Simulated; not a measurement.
**SnO (Pmn2_1): scan of the energy under strain, by script**

What does a strain cost in SnO (Pmn2_1)? Aim: a scan of the energy under strain, for SnO (Pmn2_1), run from a script.

Computed with an electronic-structure code through its Python package. Level of theory: DFT PBEsol, plane waves, PAW.

## (1) The structure

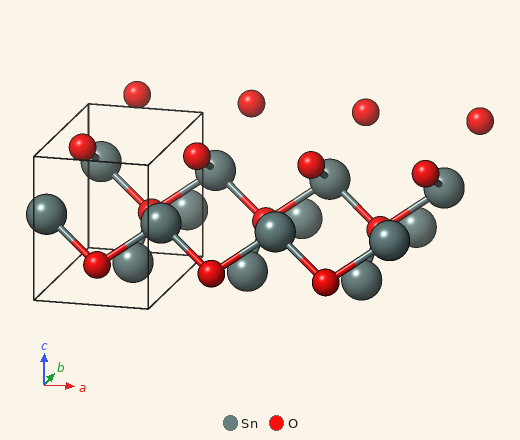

The starting structure, viewed slightly off an axis; tin teal, oxygen red. 3×2×1 cells are drawn. Atoms on cell faces are repeated.

No structure file is read: the coordinates are typed or built in the script.

## (2) Script

File strain_sno.py:

```python
"""A rhombohedral strain scan of SnO."""

import dft as az
import matplotlib.pyplot as plt
import numpy as np

vectors0 = np.array([
    [3.355005, 0.0, 0.0],
    [0.0, 5.674104, 0.0],
    [0.0, 0.0, 4.22197],
])
sites = [
    ("Sn", [0.0, 0.231909, 0.513144]),
    ("Sn", [0.5, 0.768091, 0.013144]),
    ("O", [0.0, 0.89125, 0.736857]),
    ("O", [0.5, 0.10875, 0.236857]),
]


def build(cell):
    crystal = az.Crystal(lattice=az.Lattice.of(cell))
    for symbol, position in sites:
        crystal = crystal.atom(symbol, position)
    return crystal

# clamped ions: the fractional positions stay as typed
values = np.linspace(-0.02, 0.02, 5)
energies = []
for d in values:
    strain = d / 2 * (np.ones((3, 3)) - np.eye(3))
    cell = vectors0 @ (np.eye(3) + strain)
    calculation = (
        build(cell).calculation()
        .scf(tolerance=1e-10)
        .basis(550)
        .functional(az.Functional.PBESOL)
        .occupations("gaussian", width=0.02)
        .kpoints(6, 4, 6)
        .stress()
    )
    summary = calculation.run(threads=1).report
    energies.append(summary["free_energy_ev"] / len(sites))
    s = summary["stress_gpa"]
    print(f"d = {d:+.4f}  stress xx yy zz xy (GPa, compression positive): {s[0][0]:8.3f} {s[1][1]:8.3f} {s[2][2]:8.3f} {s[0][1]:8.3f}")
energies = np.array(energies)

for value, e in zip(values, energies):
    print(f"strain {value:7.3f}   E - Emin = {1000 * (e - energies.min()):9.3f} meV/atom")
plt.figure(figsize=(4.5, 3))
plt.plot(values, 1000 * (energies - energies.min()), "o-")
plt.xlabel("strain")
plt.ylabel("meV/atom")
plt.tight_layout()
plt.savefig("strain.png", dpi=100)
curvature = 2 * np.polyfit(values, energies, 3)[1]
volume = abs(np.linalg.det(vectors0)) / len(sites)
print(f"d2E/dd2 over the volume: {curvature / volume * 160.21766:.1f} GPa")
```

## (3) The calls as engine input

The package turns the script's settings into the engine's input (first run):

```yaml
crystal:
  lattice:
    - [3.355005, -0.03355005, -0.03355005]
    - [-0.05674104, 5.674104, -0.05674104]
    - [-0.0422197, -0.0422197, 4.22197]
  atoms:
    - { symbol: Sn, position: [0.0, 0.231909, 0.513144] }
    - { symbol: Sn, position: [0.5, 0.768091, 0.013144] }
    - { symbol: O, position: [0.0, 0.89125, 0.736857] }
    - { symbol: O, position: [0.5, 0.10875, 0.236857] }
basis:
  ecutwfc: 550.0
kpoints:
  mp_grid:
    grid: [6, 4, 6]
hamiltonian:
  xc: pbesol
scf:
  convergence:
    dr2_threshold: 1.0e-10
  occupations:
    method: gaussian
    width: 0.02
output:
  stress: true
```

## (4) Running it

The run is started by

```console
> python strain_sno.py
```

What it wrote:

```text
d = -0.0200  stress xx yy zz xy (GPa, compression positive):   -3.671   -2.749   -2.617    0.562
d = -0.0100  stress xx yy zz xy (GPa, compression positive):   -3.752   -2.802   -2.672    0.272
d = +0.0000  stress xx yy zz xy (GPa, compression positive):   -3.779   -2.819   -2.690    0.000
d = +0.0100  stress xx yy zz xy (GPa, compression positive):   -3.753   -2.802   -2.673   -0.255
d = +0.0200  stress xx yy zz xy (GPa, compression positive):   -3.677   -2.750   -2.621   -0.494
strain  -0.020   E - Emin =     3.022 meV/atom
strain  -0.010   E - Emin =     0.741 meV/atom
strain   0.000   E - Emin =     0.000 meV/atom
strain   0.010   E - Emin =     0.714 meV/atom
strain   0.020   E - Emin =     2.804 meV/atom
d2E/dd2 over the volume: 116.2 GPa
```

Wall time 89 s (1 thread of Arm Neoverse V2, shared host); peak memory 0.52 GiB.

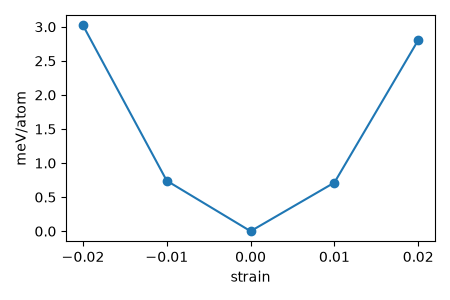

strain.png, as the script drew it.

## (5) What changed from run to run

The engine's inputs for some of the other runs:

Run 3, against run 1:

```diff
@@ -3,3 +3,3 @@
-    - [3.355005, -0.03355005, -0.03355005]
-    - [-0.05674104, 5.674104, -0.05674104]
-    - [-0.0422197, -0.0422197, 4.22197]
+    - [3.355005, 0.0, 0.0]
+    - [0.0, 5.674104, 0.0]
+    - [0.0, 0.0, 4.22197]
```

Run 4, against run 1:

```diff
@@ -3,3 +3,3 @@
-    - [3.355005, -0.03355005, -0.03355005]
-    - [-0.05674104, 5.674104, -0.05674104]
-    - [-0.0422197, -0.0422197, 4.22197]
+    - [3.355005, 0.016775024999999995, 0.016775024999999995]
+    - [0.028370519999999996, 5.674104, 0.028370519999999996]
+    - [0.021109849999999996, 0.021109849999999996, 4.22197]
```

Run 5, against run 1:

```diff
@@ -3,3 +3,3 @@
-    - [3.355005, -0.03355005, -0.03355005]
-    - [-0.05674104, 5.674104, -0.05674104]
-    - [-0.0422197, -0.0422197, 4.22197]
+    - [3.355005, 0.03355005, 0.03355005]
+    - [0.05674104, 5.674104, 0.05674104]
+    - [0.0422197, 0.0422197, 4.22197]
```

## (6) Run by run

One row for each of the 5 runs:

```
run  strain  energy from run 3 (meV/atom)  pressure (GPa)  SCF cycles  CPU time (s)
  1  -0.020                          3.02           -3.01           9            19
  2  -0.010                          0.74           -3.08           8            18
  3   0.000                          0.00           -3.10           8            11
  4   0.010                          0.71           -3.08           9            20
  5   0.020                          2.80           -3.02           9            19
```

## (7) Summary of results

| quantity | value |
| --- | --- |
| curvature under the strain | 116.2 GPa |
| runs compared | 5 |
| range of energy | 3.02 meV/atom |
| lowest point, strain | 0.000 |

In words: Against the unstrained cell the energy per atom changes by +3.02 meV at one end of the scan and +2.80 meV at the other, and its second derivative over the volume is 116.2 GPa. What to keep in mind:
- The curvature belongs to this strain pattern and to the cell's stress; it equals a single elastic constant only for simple patterns.
- This cell is a computed structure, which may not be the phase found in nature.
- The ions keep their fractional positions (clamped ions).
